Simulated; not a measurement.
# Mg (P6_3/mmc, 2 atoms in the cell): mode 4 E2g against volume, fitted and tested on a withheld row

System: Mg (P6_3/mmc, 2 atoms in the cell), 2 Mg in the cell. From the study “Phonons of Mg (P6_3/mmc, 2 atoms in the cell) against volume”.

Method: DFT LDA, scalar-relativistic, plane waves, PAW; PAW set soft_1. Settings shared by all rows: cutoff 420 eV, 15×15×8 k-mesh. These are harmonic frequencies at zero temperature: anharmonic shifts, linewidths and thermal expansion are left out. The PAW files were made for PBE; the program adapts parts of them to the functional of the run, but their partial waves stay those of PBE, an approximation that was not tested in this session. Only the zone centre was solved, so an instability at another wavevector cannot show here.

Each mode is tracked from rest by its pattern, and modes that stay within 0.3 cm⁻¹ of each other stand once; shape and atoms are relaxed in each cell where symmetry leaves them free; all runs use 15×15×8 k points and Methfessel-Paxton smearing of 0.2 eV.

Computed values, one withheld:

```
volume (Å³/atom)  mode 4 E2g (cm⁻¹)
           19.44             149.72
          19.872             146.29
          20.304             142.91
          20.736             139.61
          21.168             136.35
          21.384             134.71
            21.6                  ?
          22.033             129.96
          22.465             126.94
          22.897             123.88
```

Q: Fit the rows given and predict the mode 4 E2g at volume = 21.6 Å³/atom.

**Law.** A mode obeys ln ω = const − γ ln V where its Grüneisen parameter γ is constant; over this range γ drifts, so a cubic in u = ln(V/21.384) is fitted. In symbols, ln ω = c0 + c1 u + c2 u² + c3 u³, with mode 4 E2g in cm⁻¹.

**Fit.** Least squares on 9 rows gives c0 = 4.9032, c1 = -1.1769, c2 = -0.72561 and c3 = 0.035166.

```
volume (Å³/atom)    ln ω  computed      fit  computed − fit
           19.44  5.0088    149.72  149.717           0.003
          19.872  4.9856    146.29  146.290           0.000
          20.304  4.9622    142.91  142.913          -0.003
          20.736  4.9389    139.61  139.592           0.018
          21.168  4.9152    136.35  136.329           0.021
          21.384  4.9031    134.71  134.720          -0.010
          22.033  4.8672    129.96  129.978          -0.018
          22.465  4.8437    126.94  126.900           0.040
          22.897  4.8193    123.88  123.886          -0.006
```

At u = 0 the slope gives γ = −c1 = 1.18, and γ changes by −2 c2 = 1.45 per unit of ln V.

**Prediction.** At volume = 21.6 Å³/atom, the fit gives ln ω = 4.8913, so the law predicts 133.126 cm⁻¹. The computed value is 133.13 cm⁻¹, within one unit of its last digit of the prediction. The row lies between fitted rows, so this is an interpolation.

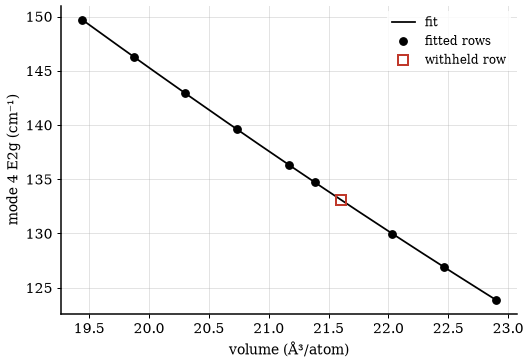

The rows, the fitted law and the withheld row.

Measured cost of this study's runs, whether or not they are used above (LDA, Mg, 2 atoms, k-mesh 15×15×8, cutoff 420 eV), all on 4 threads of Arm Neoverse V1, shared host:

| run | runs | wall time |
| --- | --- | --- |
| cell relaxation | 11 | 3 to 5.3 s each |
| DFPT phonons | 10 | 10 to 11 s each |

[Logs are printed without paths, hosts, clocks, repeated set-up lines and the standing remarks that a program may print on its own settings, such as how far it seeks lower states.]

[Hosts, paths, dates, database ids (printed as entryN), source tags and the programs' standing remarks are cut or masked in the printed files.]
